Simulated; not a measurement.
# AlSiH (singlet): wave-function methods side by side at scale of all distances = 1.117, 6-31G

Aim: climb from Hartree-Fock through coupled cluster and multireference methods for AlSiH (singlet) at one geometry and basis, and see what each rung misses.

The runs use an electronic-structure code, Gaussian basis; 6-31G, core rule «outside noble gas», up to 10 orbitals frozen.

Plan: UHF; CCSD(T) on RHF; CCSD(T) on UHF; BCCD(T) on RHF; CISD; CCSDT(Q) on RHF; CCSDT(Q) on UHF; CISDTQ; CCSDTQ on RHF; CCSDTQ on UHF; CASSCF and MRCISD+Q, 2 electrons in 2 orbitals; CASSCF and NEVPT2, 2 electrons in 2 orbitals; CASSCF and MRCISD+Q, 8 electrons in 9 orbitals; CASSCF and NEVPT4(SD), 8 electrons in 9 orbitals; CASSCF and NEVPT2, 8 electrons in 9 orbitals; Full CI.

34 further runs of the same task are left out: 30 that didn't finish, 4 set aside as unsound or not needed. Runs told in other sessions of the task aren't counted.

## (1) The system

The geometry derives from a PBE0/def2-TZVP stationary point (not a proven minimum). All distances are scaled together.

3 atoms, charge 0, spin multiplicity 1.

Atoms are counted from 1 here; the program's logs count them from 0.

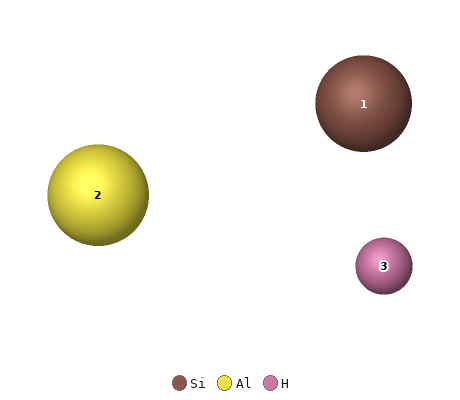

The geometry (silicon brown, aluminium yellow, hydrogen pink); atoms are numbered from 1 in the order of the file.

In the tables R marks a restricted determinant and U an unrestricted one; 'pair' is the active space of 2 electrons in 2 orbitals; 'valence' is the active space of 8 electrons in 9 orbitals; energies count from the table's Hartree-Fock row.

## (2) UHF

in.yaml reads:

```yaml
crystal:
  periodic: [false, false, false]
  atoms:
    - {symbol: Si, position_ang: [0.000000, -0.073733, 1.427202]}
    - {symbol: Al, position_ang: [0.000000, 0.016036, -1.527599]}
    - {symbol: H, position_ang: [0.000000, 1.625250, 1.124371]}
basis:
  gaussian: {orbitals: 6-31G}
magnetization: {spin_polarized: true, initial_magnetization: 0}
hamiltonian: {xc: hf}
output: {orbitals: {seedname: orbitals}}
```

On the command line:

```
$ dft run in.yaml --threads 1 --pin off --events-out ev --progress --plain --max-ram 2393MiB
```

What it wrote:

```text
Functional definition: HF
  name "HF"
  cite "Fock, Z. Phys. 61, 126 (1930) doi:10.1007/BF01340294"
  parent pbe
  exchange = exact_x
  correlation = 0
310 factors; integrals over basis functions are off by at most 2.1e-4 eV
mean field evaluation 1: about -14455.9680 eV, gradient 3.6e0 eV
mean field evaluation 2: about -14455.9684 eV, gradient 3.6e0 eV
mean field evaluation 4: about -14456.2341 eV, gradient 4.3e-1 eV
mean field evaluation 8: about -14456.2395 eV, gradient 9.3e-4 eV
mean field evaluation 16: about -14456.6154 eV, gradient 1.4e-3 eV
mean field evaluation 32: about -14455.7688 eV, gradient 9.4e-4 eV
mean field evaluation 64: about -14456.5965 eV, gradient 1.8e-2 eV
mean field evaluation 96: about -14455.7144 eV, gradient 3.5e0 eV
mean field evaluation 128: about -14456.1001 eV, gradient 2.2e0 eV
mean field evaluation 160: about -14456.5597 eV, gradient 4.9e-1 eV
mean field evaluation 192: about -14456.2074 eV, gradient 1.2e0 eV
mean field evaluation 224: about -14449.0462 eV, gradient 8.1e0 eV
mean field -14456.61543881 eV, -531.2708183304 hartree, gradient 5.1e-6 eV, S^2 0.969258; 9 other end points of the search recorded, 0 dependent functions left out
reference -14456.61543881 eV, -531.2708183304 hartree; 14, 14 occupied and 14, 14 virtual orbitals, 310 factors
Total energy: -14456.61543881 eV, -531.2708183304 hartree
```

Run time: 0.78 s. Hardware: 1 thread of Arm Neoverse V1, shared host.

From the report: ⟨S²⟩ of the determinant 0.969 (pure singlet: 0.00). The determinant of HF (⟨S²⟩ 0.97) is far from a pure spin state, so its energy mixes those of several spin states; that is harmless only where they are near-degenerate.

The unrestricted solution breaks the spin symmetry, so the restricted determinant is unstable here.

## (3) CCSD(T) on RHF

Edit in.yaml of step 2 so:

```diff
@@ -8,4 +8,3 @@
   gaussian: {orbitals: 6-31G}
-magnetization: {spin_polarized: true, initial_magnetization: 0}
-hamiltonian: {xc: hf}
-output: {orbitals: {seedname: orbitals}}
+magnetization: {spin_polarized: false}
+correlation: {method: ccsd_t, electrons: outside_noble_gas}
```

Launched as before.

What it wrote, shortened:

```text
Functional definition: HF
  name "HF"
  cite "Fock, Z. Phys. 61, 126 (1930) doi:10.1007/BF01340294"
  parent pbe
[...]
310 factors; integrals over basis functions are off by at most 2.1e-4 eV
[...]
mean field -14456.23945754 eV, -531.2570012736 hartree, gradient 2.3e-6 eV, S^2 0.000000; 9 other end points of the search recorded, 0 dependent functions left out; unrestricted orbitals would lower it
[...]
determinant -14456.23945754 eV, -531.2570012736 hartree, with singles and doubles -14458.96310177 eV, -531.3570933528 hartree
determinant -14454.97067931 eV, -531.2103745338 hartree, with singles and doubles -14458.32806865 eV, -531.3337563161 hartree
10 core orbitals not correlated: weight in the atoms' cores, before any rotation towards them, 1.000 or more for the frozen orbitals, at most 0.000 for the correlated occupied ones
reference -14456.23945754 eV, -531.2570012736 hartree; 4, 4 occupied and 14, 14 virtual orbitals, 310 factors
second order -1.83138326 eV of doubles, -0.00000000 eV of singles
cycle   1  -2.72330247 eV  change    3.4e-4 eV  update   2.7e-3
[...]
cycle   9  -2.72434636 eV  change   -2.6e-6 eV  update   7.3e-6
perturbative correction -0.04863678 eV, -0.0017873688 hartree
Total energy: -14459.01244068 eV, -531.3589065243 hartree
```

Wall time 0.57 s (1 thread of Arm Neoverse V1, shared host).

From the report: correlation -2.7730 eV; T1 0.018; largest double amplitude 0.14.

## (4) CCSD(T) on UHF

Edit in.yaml of step 3 so:

```diff
@@ -8,3 +8,3 @@
   gaussian: {orbitals: 6-31G}
-magnetization: {spin_polarized: false}
+magnetization: {spin_polarized: true, initial_magnetization: 0}
 correlation: {method: ccsd_t, electrons: outside_noble_gas}
```

Same command.

What it wrote, shortened:

```text
Functional definition: HF
  name "HF"
  cite "Fock, Z. Phys. 61, 126 (1930) doi:10.1007/BF01340294"
  parent pbe
[...]
310 factors; integrals over basis functions are off by at most 2.1e-4 eV
[...]
mean field -14456.61543881 eV, -531.2708183304 hartree, gradient 6.8e-6 eV, S^2 0.969259; 30 other end points of the search recorded, 0 dependent functions left out
determinant -14456.61543881 eV, -531.2708183304 hartree, with singles and doubles -14459.12378886 eV, -531.3629984945 hartree
determinant -14456.59571932 eV, -531.2700936524 hartree, with singles and doubles -14459.08926973 eV, -531.3617299399 hartree
determinant -14456.59482801 eV, -531.2700608973 hartree, with singles and doubles -14459.09672656 eV, -531.3620039733 hartree
determinant -14455.76884501 eV, -531.2397065821 hartree, with singles and doubles -14458.19672841 eV, -531.3289296512 hartree
[...]
determinant -14456.23945754 eV, -531.2570012736 hartree, with singles and doubles -14458.96311035 eV, -531.3570936683 hartree
determinant -14454.97067931 eV, -531.2103745338 hartree, with singles and doubles -14458.32818458 eV, -531.3337605764 hartree
10 core orbitals not correlated: weight in the atoms' cores, before any rotation towards them, 1.000 or more for the frozen orbitals, at most 0.000 for the correlated occupied ones
reference -14456.61543881 eV, -531.2708183304 hartree; 4, 4 occupied and 14, 14 virtual orbitals, 310 factors
second order -1.62612908 eV of doubles, -0.00000000 eV of singles
cycle   1  -2.53044590 eV  change   -3.8e-6 eV  update   4.4e-6
[...]
cycle   3  -2.53045563 eV  change   -3.2e-6 eV  update   3.0e-6
perturbative correction -0.09445933 eV, -0.0034713164 hartree
WARN: the results are in doubt because among natural orbitals full CI differs from the method by +0.244 eV
Total energy: -14459.24035377 eV, -531.3672821761 hartree
In doubt: among natural orbitals full CI differs from the method by +0.244 eV
```

Run time: 4.5 s. Hardware: 1 thread of Arm Neoverse V1, shared host.

From the report: ⟨S²⟩ of the determinant 0.969 (pure singlet: 0.00); correlation -2.6249 eV; T1 0.043; largest double amplitude 0.18. The determinant of CCSD(T) (⟨S²⟩ 0.97) is far from a pure spin state, so its energy mixes those of several spin states; high orders of coupled cluster remove much of that, low ones don't. The program marks this result as in doubt; its last lines say why.

## (5) BCCD(T) on RHF

Edit in.yaml of step 4 so:

```diff
@@ -8,3 +8,3 @@
   gaussian: {orbitals: 6-31G}
-magnetization: {spin_polarized: true, initial_magnetization: 0}
-correlation: {method: ccsd_t, electrons: outside_noble_gas}
+magnetization: {spin_polarized: false}
+correlation: {method: bccd_t, electrons: outside_noble_gas}
```

Launched as before.

What it wrote, shortened:

```text
Functional definition: HF
  name "HF"
  cite "Fock, Z. Phys. 61, 126 (1930) doi:10.1007/BF01340294"
  parent pbe
[...]
310 factors; integrals over basis functions are off by at most 2.1e-4 eV
[...]
mean field -14456.23945754 eV, -531.2570012736 hartree, gradient 2.3e-6 eV, S^2 0.000000; 9 other end points of the search recorded, 0 dependent functions left out; unrestricted orbitals would lower it
[...]
determinant -14456.23945754 eV, -531.2570012736 hartree, with singles and doubles -14458.96310177 eV, -531.3570933528 hartree
determinant -14454.97067931 eV, -531.2103745338 hartree, with singles and doubles -14458.32806865 eV, -531.3337563161 hartree
10 core orbitals not correlated: weight in the atoms' cores, before any rotation towards them, 1.000 or more for the frozen orbitals, at most 0.000 for the correlated occupied ones
reference -14456.23945754 eV, -531.2570012736 hartree; 4, 4 occupied and 14, 14 virtual orbitals, 310 factors
second order -1.83138326 eV of doubles, -0.00000000 eV of singles
cycle   1  -2.72285277 eV  change    7.9e-4 eV  update   5.0e-3
[...]
cycle  11  -2.72238517 eV  change   -3.6e-6 eV  update   5.8e-6
perturbative correction -0.05028974 eV, -0.0018481137 hartree
Total energy: -14459.01213245 eV, -531.3588951971 hartree
```

Run time: 0.6 s. Hardware: 1 thread of Arm Neoverse V1, shared host.

From the report: correlation -2.7727 eV; largest double amplitude 0.14.

## (6) CISD

Edit in.yaml of step 5 so:

```diff
@@ -8,3 +8,2 @@
   gaussian: {orbitals: 6-31G}
-magnetization: {spin_polarized: false}
-correlation: {method: bccd_t, electrons: outside_noble_gas}
+correlation: {active_space: {ras: {orbitals: [4, 0, 14], electrons: 8, max_holes: 2, max_particles: 2}, fixed_orbitals: true}}
```

Same command.

What it wrote:

```text
Functional definition: HF
  name "HF"
  cite "Fock, Z. Phys. 61, 126 (1930) doi:10.1007/BF01340294"
  parent pbe
  exchange = exact_x
  correlation = 0
310 factors; integrals over basis functions are off by at most 2.1e-4 eV
mean field evaluation 1: about -14455.9680 eV, gradient 5.1e0 eV
mean field evaluation 2: about -14455.9684 eV, gradient 5.1e0 eV
mean field evaluation 4: about -14456.2341 eV, gradient 6.0e-1 eV
mean field evaluation 8: about -14456.2395 eV, gradient 4.9e-4 eV
mean field evaluation 16: about -14454.9731 eV, gradient 3.8e-1 eV
mean field evaluation 32: about -14454.9707 eV, gradient 2.0e-5 eV
mean field evaluation 64: about -14454.9685 eV, gradient 3.9e-1 eV
mean field evaluation 96: about -14454.9731 eV, gradient 4.4e-3 eV
mean field -14456.23945754 eV, -531.2570012736 hartree, gradient 2.3e-6 eV, S^2 0.000000; 9 other end points of the search recorded, 0 dependent functions left out
reference -14456.23945754 eV, -531.2570012736 hartree; 14, 14 occupied and 14, 14 virtual orbitals, 310 factors
state -14458.74457681 eV, -531.3490627088 hartree
Total energy: -14458.74457681 eV, -531.3490627088 hartree
```

Run time: 0.6 s. Hardware: 1 thread of Arm Neoverse V1, shared host.

From the report: 2,549 determinants.

## (7) CCSDT(Q) on RHF

Edit in.yaml of step 6 so:

```diff
@@ -8,2 +8,3 @@
   gaussian: {orbitals: 6-31G}
-correlation: {active_space: {ras: {orbitals: [4, 0, 14], electrons: 8, max_holes: 2, max_particles: 2}, fixed_orbitals: true}}
+magnetization: {spin_polarized: false}
+correlation: {method: ccsdt_q, electrons: outside_noble_gas}
```

Same command.

What it wrote, shortened:

```text
Functional definition: HF
  name "HF"
  cite "Fock, Z. Phys. 61, 126 (1930) doi:10.1007/BF01340294"
  parent pbe
[...]
563 factors; integrals over basis functions are off by at most 1.4e-7 eV
[...]
mean field -14456.23947370 eV, -531.2570018676 hartree, gradient 3.1e-6 eV, S^2 0.000000; 9 other end points of the search recorded, 0 dependent functions left out; unrestricted orbitals would lower it
[...]
determinant -14456.23947370 eV, -531.2570018676 hartree, with singles and doubles -14458.96312836 eV, -531.3570943302 hartree
determinant -14454.97073058 eV, -531.2103764176 hartree, with singles and doubles -14458.32813658 eV, -531.3337588124 hartree
10 core orbitals not correlated: weight in the atoms' cores, before any rotation towards them, 1.000 or more for the frozen orbitals, at most 0.000 for the correlated occupied ones
reference -14456.23947370 eV, -531.2570018676 hartree; 4, 4 occupied and 14, 14 virtual orbitals, 563 factors
second order -1.83143673 eV of doubles, -0.00000000 eV of singles
cycle   1  -2.35900198 eV  change   -5.3e-1 eV  update   9.4e-2
[...]
cycle  27  -2.79076585 eV  change   -1.3e-7 eV  update   5.2e-7
perturbative correction -0.00711717 eV, -0.0002615512 hartree
Total energy: -14459.03735672 eV, -531.3598221720 hartree
```

It took 1.2 s on 1 thread of Arm Neoverse V1, shared host.

From the report: correlation -2.7979 eV; T1 0.019; largest double amplitude 0.15.

## (8) CCSDT(Q) on UHF

Edit in.yaml of step 7 so:

```diff
@@ -8,3 +8,3 @@
   gaussian: {orbitals: 6-31G}
-magnetization: {spin_polarized: false}
+magnetization: {spin_polarized: true, initial_magnetization: 0}
 correlation: {method: ccsdt_q, electrons: outside_noble_gas}
```

Launched as before.

What it wrote, shortened:

```text
Functional definition: HF
  name "HF"
  cite "Fock, Z. Phys. 61, 126 (1930) doi:10.1007/BF01340294"
  parent pbe
[...]
563 factors; integrals over basis functions are off by at most 1.4e-7 eV
[...]
mean field -14456.61548832 eV, -531.2708201499 hartree, gradient 7.4e-6 eV, S^2 0.969283; 31 other end points of the search recorded, 0 dependent functions left out
determinant -14456.61548832 eV, -531.2708201499 hartree, with singles and doubles -14459.12383923 eV, -531.3630003456 hartree
determinant -14456.59577358 eV, -531.2700956464 hartree, with singles and doubles -14459.08932783 eV, -531.3617320751 hartree
determinant -14456.59488155 eV, -531.2700628650 hartree, with singles and doubles -14459.09678651 eV, -531.3620061766 hartree
determinant -14455.76893969 eV, -531.2397100615 hartree, with singles and doubles -14458.19679329 eV, -531.3289320357 hartree
[...]
determinant -14456.23947370 eV, -531.2570018676 hartree, with singles and doubles -14458.96313763 eV, -531.3570946706 hartree
determinant -14454.97073058 eV, -531.2103764176 hartree, with singles and doubles -14458.32825051 eV, -531.3337629994 hartree
10 core orbitals not correlated: weight in the atoms' cores, before any rotation towards them, 1.000 or more for the frozen orbitals, at most 0.000 for the correlated occupied ones
reference -14456.61548832 eV, -531.2708201499 hartree; 4, 4 occupied and 14, 14 virtual orbitals, 563 factors
second order -1.62615572 eV of doubles, -0.00000000 eV of singles
cycle   1  -2.10735445 eV  change   -4.8e-1 eV  update   9.3e-2
[...]
cycle  38  -2.75449463 eV  change    1.9e-8 eV  update   1.5e-7
perturbative correction -0.06055089 eV, -0.0022252043 hartree
WARN: the results are in doubt because among natural orbitals full CI differs from the method by +0.396 eV
Total energy: -14459.43053385 eV, -531.3742711649 hartree
In doubt: among natural orbitals full CI differs from the method by +0.396 eV
```

It took 8.5 s on 1 thread of Arm Neoverse V1, shared host.

From the report: ⟨S²⟩ of the determinant 0.969 (pure singlet: 0.00); correlation -2.8150 eV; T1 0.118; largest double amplitude 0.66. The determinant of CCSDT(Q) (⟨S²⟩ 0.97) is far from a pure spin state, so its energy mixes those of several spin states; high orders of coupled cluster remove much of that, low ones don't. The program marks this result as in doubt; its last lines say why.

## (9) CISDTQ

Edit in.yaml of step 8 so:

```diff
@@ -8,3 +8,2 @@
   gaussian: {orbitals: 6-31G}
-magnetization: {spin_polarized: true, initial_magnetization: 0}
-correlation: {method: ccsdt_q, electrons: outside_noble_gas}
+correlation: {active_space: {ras: {orbitals: [4, 0, 14], electrons: 8, max_holes: 4, max_particles: 4}, fixed_orbitals: true}}
```

Same command.

What it wrote:

```text
Functional definition: HF
  name "HF"
  cite "Fock, Z. Phys. 61, 126 (1930) doi:10.1007/BF01340294"
  parent pbe
  exchange = exact_x
  correlation = 0
310 factors; integrals over basis functions are off by at most 2.1e-4 eV
mean field evaluation 1: about -14455.9680 eV, gradient 5.1e0 eV
mean field evaluation 2: about -14455.9684 eV, gradient 5.1e0 eV
mean field evaluation 4: about -14456.2341 eV, gradient 6.0e-1 eV
mean field evaluation 8: about -14456.2395 eV, gradient 4.9e-4 eV
mean field evaluation 16: about -14454.9731 eV, gradient 3.8e-1 eV
mean field evaluation 32: about -14454.9707 eV, gradient 2.0e-5 eV
mean field evaluation 64: about -14454.9685 eV, gradient 3.9e-1 eV
mean field evaluation 96: about -14454.9731 eV, gradient 4.4e-3 eV
mean field -14456.23945754 eV, -531.2570012736 hartree, gradient 2.3e-6 eV, S^2 0.000000; 9 other end points of the search recorded, 0 dependent functions left out
reference -14456.23945754 eV, -531.2570012736 hartree; 14, 14 occupied and 14, 14 virtual orbitals, 310 factors
state -14459.02467657 eV, -531.3593561852 hartree
Total energy: -14459.02467657 eV, -531.3593561852 hartree
```

Run time: 2.3 s. Hardware: 1 thread of Arm Neoverse V1, shared host.

From the report: 269,499 determinants.

## (10) CCSDTQ on RHF

Edit in.yaml of step 9 so:

```diff
@@ -8,2 +8,3 @@
   gaussian: {orbitals: 6-31G}
-correlation: {active_space: {ras: {orbitals: [4, 0, 14], electrons: 8, max_holes: 4, max_particles: 4}, fixed_orbitals: true}}
+magnetization: {spin_polarized: false}
+correlation: {method: ccsdtq, electrons: outside_noble_gas}
```

Launched as before.

What it wrote, shortened:

```text
Functional definition: HF
  name "HF"
  cite "Fock, Z. Phys. 61, 126 (1930) doi:10.1007/BF01340294"
  parent pbe
[...]
563 factors; integrals over basis functions are off by at most 1.4e-7 eV
[...]
mean field -14456.23947370 eV, -531.2570018676 hartree, gradient 3.1e-6 eV, S^2 0.000000; 9 other end points of the search recorded, 0 dependent functions left out; unrestricted orbitals would lower it
[...]
determinant -14456.23947370 eV, -531.2570018676 hartree, with singles and doubles -14458.96312836 eV, -531.3570943302 hartree
determinant -14454.97073058 eV, -531.2103764176 hartree, with singles and doubles -14458.32813658 eV, -531.3337588124 hartree
10 core orbitals not correlated: weight in the atoms' cores, before any rotation towards them, 1.000 or more for the frozen orbitals, at most 0.000 for the correlated occupied ones
reference -14456.23947370 eV, -531.2570018676 hartree; 4, 4 occupied and 14, 14 virtual orbitals, 563 factors
second order -1.83143673 eV of doubles, -0.00000000 eV of singles
cycle   1  -2.35900184 eV  change   -5.3e-1 eV  update   9.4e-2
[...]
cycle  29  -2.80086304 eV  change   -3.4e-8 eV  update   8.6e-7
Total energy: -14459.04033675 eV, -531.3599316859 hartree
```

Wall time 9 s (1 thread of Arm Neoverse V1, shared host).

From the report: correlation -2.8009 eV; T1 0.019; largest double amplitude 0.17.

## (11) CCSDTQ on UHF

Edit in.yaml of step 10 so:

```diff
@@ -8,3 +8,3 @@
   gaussian: {orbitals: 6-31G}
-magnetization: {spin_polarized: false}
+magnetization: {spin_polarized: true, initial_magnetization: 0}
 correlation: {method: ccsdtq, electrons: outside_noble_gas}
```

Launched as before.

What it wrote, shortened:

```text
Functional definition: HF
  name "HF"
  cite "Fock, Z. Phys. 61, 126 (1930) doi:10.1007/BF01340294"
  parent pbe
[...]
563 factors; integrals over basis functions are off by at most 1.4e-7 eV
[...]
mean field -14456.61548832 eV, -531.2708201499 hartree, gradient 7.4e-6 eV, S^2 0.969283; 31 other end points of the search recorded, 0 dependent functions left out
determinant -14456.61548832 eV, -531.2708201499 hartree, with singles and doubles -14459.12383923 eV, -531.3630003456 hartree
determinant -14456.59577358 eV, -531.2700956464 hartree, with singles and doubles -14459.08932783 eV, -531.3617320751 hartree
determinant -14456.59488155 eV, -531.2700628650 hartree, with singles and doubles -14459.09678651 eV, -531.3620061766 hartree
determinant -14455.76893969 eV, -531.2397100615 hartree, with singles and doubles -14458.19679329 eV, -531.3289320357 hartree
[...]
determinant -14456.23947370 eV, -531.2570018676 hartree, with singles and doubles -14458.96313763 eV, -531.3570946706 hartree
determinant -14454.97073058 eV, -531.2103764176 hartree, with singles and doubles -14458.32825051 eV, -531.3337629994 hartree
10 core orbitals not correlated: weight in the atoms' cores, before any rotation towards them, 1.000 or more for the frozen orbitals, at most 0.000 for the correlated occupied ones
reference -14456.61548832 eV, -531.2708201499 hartree; 4, 4 occupied and 14, 14 virtual orbitals, 563 factors
second order -1.62615572 eV of doubles, -0.00000000 eV of singles
cycle   1  -2.10735445 eV  change   -4.8e-1 eV  update   9.3e-2
[...]
the amplitudes ended above the screening CCSD energy; trying again from the screening CCSD amplitudes
[...]
cycle   8  -2.42429503 eV  change   -1.6e-7 eV  update   2.2e-7
WARN: the amplitudes ended 0.106 eV above the screening CCSD of this reference; another start, from that CCSD's amplitudes, converged but did not end clearly lower
Total energy: -14459.03978290 eV, -531.3599113323 hartree
```

It took 3.3 min on 1 thread of Arm Neoverse V1, shared host.

From the report: ⟨S²⟩ of the determinant 0.969 (pure singlet: 0.00); correlation -2.4243 eV; T1 0.185; largest double amplitude 0.28. The determinant of CCSDTQ (⟨S²⟩ 0.97) is far from a pure spin state, so its energy mixes those of several spin states; high orders of coupled cluster remove much of that, low ones don't. The report marks this result as in doubt.

(Part 1 of 2 ends here.)
